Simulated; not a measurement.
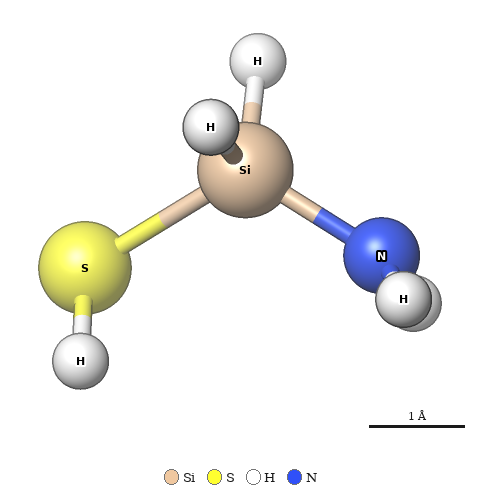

**Figure 1.** The input geometry (ball-and-stick view, seen at a tilt). Bond lengths as drawn: H–N 1.01 Å, H–S 1.34 Å, H–Si 1.48 Å, N–Si 1.70 Å and S–Si 2.17 Å.

## Geometry relaxation, with input and output: SiNH5S

- system: SiNH5S
- method: RKS PBE0-D4/def2-TZVP

Figures and captions count atoms from 1; the log counts them from 0 in places.

Input file:
```yaml
crystal:
  periodic: [false, false, false]
  atoms:
    - {symbol: Si, position_ang: [-1.131917, 0.549960, 0.399699]}
    - {symbol: S, position_ang: [-0.282480, -0.912032, 1.758122]}
    - {symbol: H, position_ang: [-2.163487, -0.279642, -0.267106]}
    - {symbol: H, position_ang: [-1.739100, 1.653935, 1.181281]}
    - {symbol: N, position_ang: [-0.049193, 1.247678, -0.708026]}
    - {symbol: H, position_ang: [0.604601, -0.068705, 2.313021]}
    - {symbol: H, position_ang: [0.561338, 0.641444, -1.241861]}
    - {symbol: H, position_ang: [0.368524, 2.141469, -0.510623]}
basis:
  gaussian: {orbitals: def2-TZVP}
hamiltonian: {xc: pbe0, dispersion: d4}
relax: {f_tol: 0.005, max_steps: 200}
```

Hardware: 4 threads of AMD EPYC, 54 GiB of memory available, shared host.

Launched with:
```bash
dft run in.yaml --threads 4 --pin off --events-out ev --progress --plain --max-ram 9574MiB
```

The program's output:
```
Functional definition: PBE0
  name "PBE0"
  cite "Adamo & Barone, J. Chem. Phys. 110, 6158 (1999) doi:10.1063/1.478522"
  cite "Perdew, Burke & Ernzerhof, Phys. Rev. Lett. 77, 3865 (1996) doi:10.1103/PhysRevLett.77.3865"
  parent pbe
  parameter a = 0.25
  parameter kappa = 0.804
  parameter beta = 0.06672455060314922
  exchange = (1 - a)*pbe_x(kappa = kappa, mu = beta*pi^2/3) + a*exact_x
  correlation = pbe_c(beta = beta)
914 factors; their error is unknown
mean field evaluation 1: about -20272.3739 eV, gradient 5.7e1 eV
mean field evaluation 2: about -20264.6324 eV, gradient 7.8e1 eV
mean field evaluation 4: about -20278.3311 eV, gradient 3.2e0 eV
mean field evaluation 8: about -20278.3554 eV, gradient 2.5e-2 eV
mean field evaluation 16: about -20278.4133 eV, gradient 3.0e-5 eV
mean field -20278.41332462 eV, -745.2179444776 hartree, gradient 3.0e-5 eV, S^2 0.000000; 0 other end points of the search recorded, 0 dependent functions left out
the calculation of the forces begins
reference -20278.41335276 eV, -745.2179455117 hartree; 21, 21 occupied and 114, 114 virtual orbitals, 914 factors
relax step   1: F+E_penalty+E_count = -20278.54257343 eV  Δ(F+E_penalty+E_count) = +0.000e0 eV  max|allowed force component| = 5.242e-1 eV/Å  Δτ_max = 0.0000 Å  (26 SCF iters, accepted)
these checks for a lower state are left out or cut short: starts, cluster_reference, orbital_swaps, neighbouring_geometries, increment
914 factors; their error is unknown
mean field -20278.42394848 eV, -745.2183348971 hartree, gradient 1.1e-5 eV, S^2 0.000000; 0 other end points of the search recorded, 0 dependent functions left out
the calculation of the forces begins
reference -20278.42397671 eV, -745.2183359346 hartree; 21, 21 occupied and 114, 114 virtual orbitals, 914 factors
relax step   2: F+E_penalty+E_count = -20278.55308870 eV  Δ(F+E_penalty+E_count) = -1.052e-2 eV  max|allowed force component| = 1.825e-1 eV/Å  Δτ_max = 0.0556 Å  (30 SCF iters, accepted)
these checks for a lower state are left out or cut short: starts, cluster_reference, orbital_swaps, neighbouring_geometries, increment
914 factors; their error is unknown
mean field -20278.42680563 eV, -745.2184398955 hartree, gradient 1.0e-5 eV, S^2 0.000000; 0 other end points of the search recorded, 0 dependent functions left out
the calculation of the forces begins
reference -20278.42683387 eV, -745.2184409333 hartree; 21, 21 occupied and 114, 114 virtual orbitals, 914 factors
relax step   3: F+E_penalty+E_count = -20278.55592547 eV  Δ(F+E_penalty+E_count) = -2.837e-3 eV  max|allowed force component| = 9.729e-2 eV/Å  Δτ_max = 0.0368 Å  (30 SCF iters, accepted)
these checks for a lower state are left out or cut short: starts, cluster_reference, orbital_swaps, neighbouring_geometries, increment
914 factors; their error is unknown
mean field evaluation 32: about -20278.3651 eV, gradient 1.0e0 eV
mean field -20278.42763933 eV, -745.2184705334 hartree, gradient 9.9e-6 eV, S^2 0.000000; 0 other end points of the search recorded, 0 dependent functions left out
the calculation of the forces begins
reference -20278.42766759 eV, -745.2184715720 hartree; 21, 21 occupied and 114, 114 virtual orbitals, 914 factors
relax step   4: F+E_penalty+E_count = -20278.55667638 eV  Δ(F+E_penalty+E_count) = -7.509e-4 eV  max|allowed force component| = 7.370e-2 eV/Å  Δτ_max = 0.0233 Å  (30 SCF iters, accepted)
these checks for a lower state are left out or cut short: starts, cluster_reference, orbital_swaps, neighbouring_geometries, increment
914 factors; their error is unknown
mean field -20278.42831654 eV, -745.2184954205 hartree, gradient 9.9e-6 eV, S^2 0.000000; 0 other end points of the search recorded, 0 dependent functions left out
the calculation of the forces begins
reference -20278.42834483 eV, -745.2184964600 hartree; 21, 21 occupied and 114, 114 virtual orbitals, 914 factors
relax step   5: F+E_penalty+E_count = -20278.55721994 eV  Δ(F+E_penalty+E_count) = -5.436e-4 eV  max|allowed force component| = 8.817e-2 eV/Å  Δτ_max = 0.0291 Å  (30 SCF iters, accepted)
these checks for a lower state are left out or cut short: starts, cluster_reference, orbital_swaps, neighbouring_geometries, increment
914 factors; their error is unknown
mean field -20278.42861000 eV, -745.2185062050 hartree, gradient 9.9e-6 eV, S^2 0.000000; 0 other end points of the search recorded, 0 dependent functions left out
the calculation of the forces begins
reference -20278.42863828 eV, -745.2185072442 hartree; 21, 21 occupied and 114, 114 virtual orbitals, 914 factors
relax step   6: F+E_penalty+E_count = -20278.55748141 eV  Δ(F+E_penalty+E_count) = -2.615e-4 eV  max|allowed force component| = 1.438e-2 eV/Å  Δτ_max = 0.0131 Å  (30 SCF iters, accepted)
these checks for a lower state are left out or cut short: starts, cluster_reference, orbital_swaps, neighbouring_geometries, increment
914 factors; their error is unknown
mean field -20278.42870419 eV, -745.2185096663 hartree, gradient 9.9e-6 eV, S^2 0.000000; 0 other end points of the search recorded, 0 dependent functions left out
the calculation of the forces begins
reference -20278.42873247 eV, -745.2185107055 hartree; 21, 21 occupied and 114, 114 virtual orbitals, 914 factors
relax step   7: F+E_penalty+E_count = -20278.55754728 eV  Δ(F+E_penalty+E_count) = -6.586e-5 eV  max|allowed force component| = 6.146e-3 eV/Å  Δτ_max = 0.0089 Å  (31 SCF iters, accepted)
these checks for a lower state are left out or cut short: starts, cluster_reference, orbital_swaps, neighbouring_geometries, increment
914 factors; their error is unknown
mean field evaluation 64: about -20278.4288 eV, gradient 2.3e-3 eV
mean field -20278.42876175 eV, -745.2185117816 hartree, gradient 1.0e-5 eV, S^2 0.000000; 0 other end points of the search recorded, 0 dependent functions left out
the calculation of the forces begins
reference -20278.42879003 eV, -745.2185128208 hartree; 21, 21 occupied and 114, 114 virtual orbitals, 914 factors
relax step   8: F+E_penalty+E_count = -20278.55757285 eV  Δ(F+E_penalty+E_count) = -2.558e-5 eV  max|allowed force component| = 5.223e-3 eV/Å  Δτ_max = 0.0110 Å  (31 SCF iters, accepted)
these checks for a lower state are left out or cut short: starts, cluster_reference, orbital_swaps, neighbouring_geometries, increment
914 factors; their error is unknown
mean field -20278.42349444 eV, -745.2183182116 hartree, gradient 1.0e-5 eV, S^2 0.000000; 0 other end points of the search recorded, 0 dependent functions left out
the calculation of the forces begins
reference -20278.42352264 eV, -745.2183192479 hartree; 21, 21 occupied and 114, 114 virtual orbitals, 914 factors
relax step   9: F+E_penalty+E_count = -20278.55240530 eV  Δ(F+E_penalty+E_count) = +5.168e-3 eV  max|allowed force component| = 3.234e-1 eV/Å  Δτ_max = 0.0172 Å  (30 SCF iters, rejected (line search))
these checks for a lower state are left out or cut short: starts, cluster_reference, orbital_swaps, neighbouring_geometries, increment
914 factors; their error is unknown
mean field -20278.42876685 eV, -745.2185119689 hartree, gradient 1.7e-5 eV, S^2 0.000000; 0 other end points of the search recorded, 0 dependent functions left out
the calculation of the forces begins
reference -20278.42879512 eV, -745.2185130080 hartree; 21, 21 occupied and 114, 114 virtual orbitals, 914 factors
relax step  10: F+E_penalty+E_count = -20278.55758071 eV  Δ(F+E_penalty+E_count) = -7.857e-6 eV  max|allowed force component| = 7.224e-4 eV/Å  Δτ_max = 0.0031 Å  (21 SCF iters, accepted)
914 factors; their error is unknown
mean field evaluation 96: about -20278.4288 eV, gradient 2.3e-4 eV
```

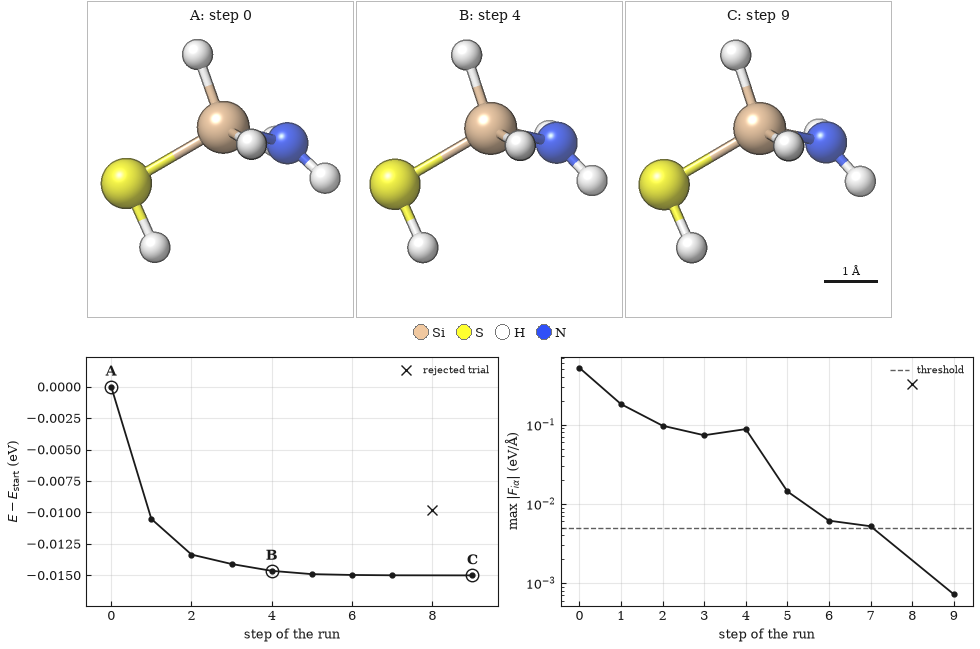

**Figure 2.** Frames of the relaxation (ball-and-stick view, seen at a tilt) above the curves, on which the letters mark them (the first geometry is step 0 here and step 1 in the log).

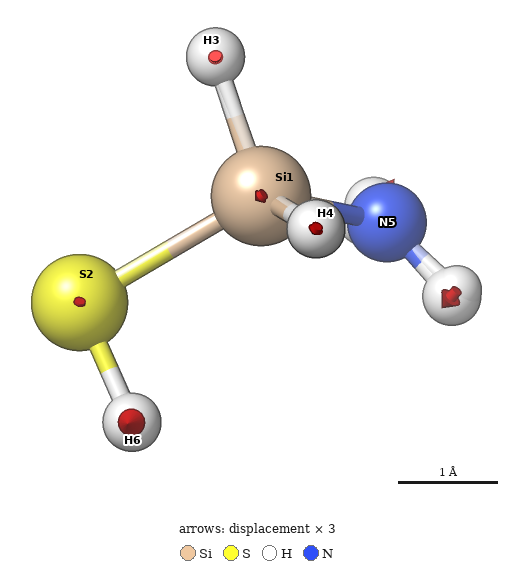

**Figure 3.** Start (faint) and end (solid) with the displacements as red arrows, magnified 3 times (ball-and-stick view, seen at a tilt). The two geometries are laid on each other by the best rigid fit. Over 9 geometry steps the energy falls by 0.015 eV. Largest force component: 0.52 eV/Å at the start, 0.00072 eV/Å at the end. The line search rejected the trial step at point 8 (counted from 0) and went back. The largest move after the best rigid fit is that of H7, 0.18 Å. By element the largest moves are H 0.18 Å, Si 0.04 Å, S 0.03 Å, N 0.02 Å. Among the contacts that change: Si1–S2 2.169 → 2.148 Å, Si1–N5 1.699 → 1.710 Å, N5–H7 1.013 → 1.008 Å. Among the angles that change: H3–Si1–N5 112.3° → 109.9°. (Atoms are counted from 1 in the order of the input.)

```
mean field -20278.42876685 eV, -745.2185119689 hartree, gradient 2.2e-5 eV, S^2 0.000000; 1 other end points of the search recorded, 0 dependent functions left out
the calculation of the forces begins
reference -20278.42879512 eV, -745.2185130080 hartree; 21, 21 occupied and 114, 114 virtual orbitals, 914 factors
Total energy: -20278.55760899 eV, -745.2232468302 hartree
Atom 0 at    -1.105187     0.523122     0.416616 Å, force     0.000021    -0.000513     0.000149 eV/Å
Atom 1 at    -0.255643    -0.917660     1.763837 Å, force    -0.000309    -0.000491    -0.000051 eV/Å
Atom 2 at    -2.127952    -0.288116    -0.284388 Å, force    -0.000003    -0.000022    -0.000191 eV/Å
Atom 3 at    -1.701975     1.637505     1.191371 Å, force     0.000140     0.000176    -0.000139 eV/Å
Atom 4 at    -0.062638     1.257417    -0.722601 Å, force    -0.000722     0.000082    -0.000237 eV/Å
Atom 5 at     0.521086    -0.032613     2.410907 Å, force     0.000331     0.000455     0.000273 eV/Å
Atom 6 at     0.462659     0.699188    -1.376472 Å, force    -0.000045    -0.000106    -0.000047 eV/Å
Atom 7 at     0.437937     2.095264    -0.474764 Å, force     0.000588     0.000417     0.000243 eV/Å
Dipole moment:     0.296050     0.304081    -0.136964 e Å
```

Trajectory as extended XYZ (Å, eV, eV/Å), 10 frames, from step=1 to step=10:
```
8
Properties=species:S:1:pos:R:3:forces:R:3 step=1 energy=-20278.54257
Si   -1.1319    0.5500    0.3997   -0.0777  -0.4027   0.5242
S    -0.2825   -0.9120    1.7581   -0.0760   0.1679  -0.1784
H    -2.1635   -0.2796   -0.2671   -0.0025   0.0438  -0.0535
H    -1.7391    1.6539    1.1813    0.0115   0.0618  -0.0762
N    -0.0492    1.2477   -0.7080    0.1777  -0.1142  -0.2370
H     0.6046   -0.0687    2.3130   -0.0206   0.0109   0.0020
H     0.5613    0.6414   -1.2419   -0.0735   0.2534   0.0581
H     0.3685    2.1415   -0.5106    0.0611  -0.0208  -0.0392
8
Properties=species:S:1:pos:R:3:forces:R:3 step=2 energy=-20278.55309
Si   -1.1157    0.5310    0.4141   -0.1346  -0.1180   0.1825
S    -0.2632   -0.9262    1.7529   -0.0141   0.1420  -0.0420
H    -2.1590   -0.2711   -0.2688    0.0270  -0.0164  -0.0164
H    -1.7210    1.6531    1.1719    0.0270   0.0039   0.0227
N    -0.0529    1.2474   -0.7085    0.1050  -0.1013  -0.1395
H     0.5673   -0.0520    2.3507   -0.0280  -0.0466  -0.0138
H     0.5324    0.6601   -1.2854   -0.0193   0.1571   0.0263
H     0.3805    2.1319   -0.5022    0.0370  -0.0207  -0.0198
8
Properties=species:S:1:pos:R:3:forces:R:3 step=3 energy=-20278.55593
Si   -1.1156    0.5247    0.4163   -0.0094   0.0973  -0.0088
S    -0.2645   -0.9171    1.7529    0.0412  -0.0372   0.0746
H    -2.1523   -0.2789   -0.2753    0.0210  -0.0090   0.0072
H    -1.7094    1.6498    1.1796   -0.0018  -0.0087  -0.0006
N    -0.0539    1.2477   -0.7120   -0.0201  -0.0724  -0.0311
H     0.5558   -0.0505    2.3755   -0.0467  -0.0218  -0.0432
H     0.5157    0.6745   -1.3149    0.0022   0.0649   0.0020
H     0.3926    2.1239   -0.4975    0.0135  -0.0131  -0.0001
8
Properties=species:S:1:pos:R:3:forces:R:3 step=4 energy=-20278.55668
Si   -1.1110    0.5234    0.4197   -0.0024   0.0580  -0.0737
S    -0.2671   -0.9223    1.7571    0.0449   0.0100   0.0532
H    -2.1427   -0.2851   -0.2728    0.0013   0.0131  -0.0059
H    -1.7027    1.6475    1.1858    0.0007  -0.0111  -0.0024
N    -0.0543    1.2492   -0.7143   -0.0499  -0.0460   0.0315
H     0.5387   -0.0409    2.3755   -0.0083  -0.0346   0.0010
H     0.5046    0.6840   -1.3330    0.0081   0.0156  -0.0112
H     0.4029    2.1183   -0.4935    0.0056  -0.0051   0.0075
8
Properties=species:S:1:pos:R:3:forces:R:3 step=5 energy=-20278.55722
Si   -1.1100    0.5245    0.4186   -0.0221  -0.0226  -0.0071
S    -0.2651   -0.9178    1.7656   -0.0224  -0.0280  -0.0122
H    -2.1367   -0.2876   -0.2786    0.0143   0.0136   0.0094
H    -1.7074    1.6455    1.1834    0.0019  -0.0011   0.0040
N    -0.0581    1.2509   -0.7151    0.0882   0.0316  -0.0607
H     0.5394   -0.0432    2.3894    0.0224   0.0275   0.0206
H     0.4876    0.6935   -1.3548   -0.0475   0.0196   0.0421
H     0.4185    2.1084   -0.4840   -0.0348  -0.0406   0.0041
8
Properties=species:S:1:pos:R:3:forces:R:3 step=6 energy=-20278.55748
Si   -1.1075    0.5231    0.4173    0.0092   0.0008  -0.0009
S    -0.2620   -0.9184    1.7652   -0.0065  -0.0144  -0.0042
H    -2.1333   -0.2863   -0.2803   -0.0073  -0.0075  -0.0065
H    -1.7027    1.6413    1.1868   -0.0041   0.0087   0.0058
N    -0.0586    1.2527   -0.7183    0.0097   0.0058  -0.0120
H     0.5309   -0.0386    2.3983    0.0090   0.0106   0.0090
H     0.4786    0.6955   -1.3635   -0.0078   0.0077   0.0101
H     0.4228    2.1048   -0.4811   -0.0021  -0.0117  -0.0013
8
Properties=species:S:1:pos:R:3:forces:R:3 step=7 energy=-20278.55755
Si   -1.1062    0.5232    0.4172   -0.0061  -0.0013  -0.0007
S    -0.2592   -0.9188    1.7644    0.0010   0.0033   0.0004
H    -2.1310   -0.2874   -0.2823    0.0028   0.0026   0.0016
H    -1.7021    1.6403    1.1891    0.0018  -0.0037  -0.0016
N    -0.0602    1.2547   -0.7202   -0.0040   0.0023  -0.0011
H     0.5263   -0.0360    2.4041    0.0003  -0.0014   0.0014
H     0.4718    0.6971   -1.3688    0.0017  -0.0026  -0.0025
H     0.4290    2.1010   -0.4791    0.0025   0.0009   0.0024
8
Properties=species:S:1:pos:R:3:forces:R:3 step=8 energy=-20278.55757
Si   -1.1049    0.5228    0.4167   -0.0048  -0.0001   0.0028
S    -0.2569   -0.9182    1.7646    0.0041   0.0052   0.0019
H    -2.1285   -0.2882   -0.2839    0.0026   0.0020   0.0009
H    -1.7012    1.6382    1.1909    0.0014  -0.0032  -0.0022
N    -0.0617    1.2565   -0.7220   -0.0032   0.0041   0.0010
H     0.5217   -0.0335    2.4106   -0.0036  -0.0043  -0.0029
H     0.4642    0.6997   -1.3764    0.0022  -0.0033  -0.0016
H     0.4356    2.0968   -0.4760    0.0014  -0.0003   0.0001
8
Properties=species:S:1:pos:R:3:forces:R:3 step=9 energy=-20278.55240 accepted=F
Si   -1.1009    0.5233    0.4223   -0.0668   0.0270  -0.1937
S    -0.2523   -0.9092    1.7588   -0.0984  -0.3234  -0.0409
H    -2.1210   -0.2827   -0.2851   -0.0242  -0.0435   0.0055
H    -1.6998    1.6311    1.1857   -0.0744   0.1313   0.1217
N    -0.0754    1.2654   -0.7272    0.1253  -0.1323  -0.1078
H     0.5172   -0.0353    2.4062    0.1758   0.2049   0.1500
H     0.4594    0.6910   -1.3642   -0.0601   0.0855   0.0486
H     0.4411    2.0904   -0.4719    0.0228   0.0505   0.0167
8
Properties=species:S:1:pos:R:3:forces:R:3 step=10 energy=-20278.55758
Si   -1.1052    0.5231    0.4166    0.0000  -0.0005   0.0001
S    -0.2556   -0.9177    1.7638   -0.0003  -0.0005  -0.0001
H    -2.1280   -0.2881   -0.2844    0.0000   0.0000  -0.0002
H    -1.7020    1.6375    1.1914    0.0001   0.0002  -0.0001
N    -0.0626    1.2574   -0.7226   -0.0007   0.0001  -0.0002
H     0.5211   -0.0326    2.4109    0.0003   0.0005   0.0003
H     0.4627    0.6992   -1.3765    0.0000  -0.0001   0.0000
H     0.4379    2.0953   -0.4748    0.0006   0.0004   0.0002
```

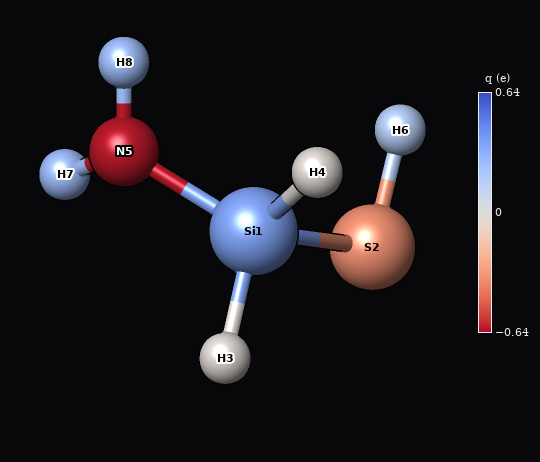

**Figure 4.** Mulliken charges, as the colour of each atom (ball-and-stick view, seen at a tilt; atoms are numbered from 1 in the order of the input; Mulliken charges depend strongly on the basis). By element: Si +0.35, S −0.34, H −0.02 to +0.24 and N −0.61 e.

Summary:

| quantity | value |
| --- | --- |
| outcome | converged |
| total energy | −20278.5576 eV |
| mean-field energy | −20278.4288 eV |
| dispersion energy | −0.1288 eV |
| SCF solution under orbital rotations | stable |
| largest force (length of the vector) at the end | 0.001 eV/Å |
| dipole moment | 2.14 D |
| wall time | 11 s (CPU time 33 s) |
| peak memory | 0.5 GiB |
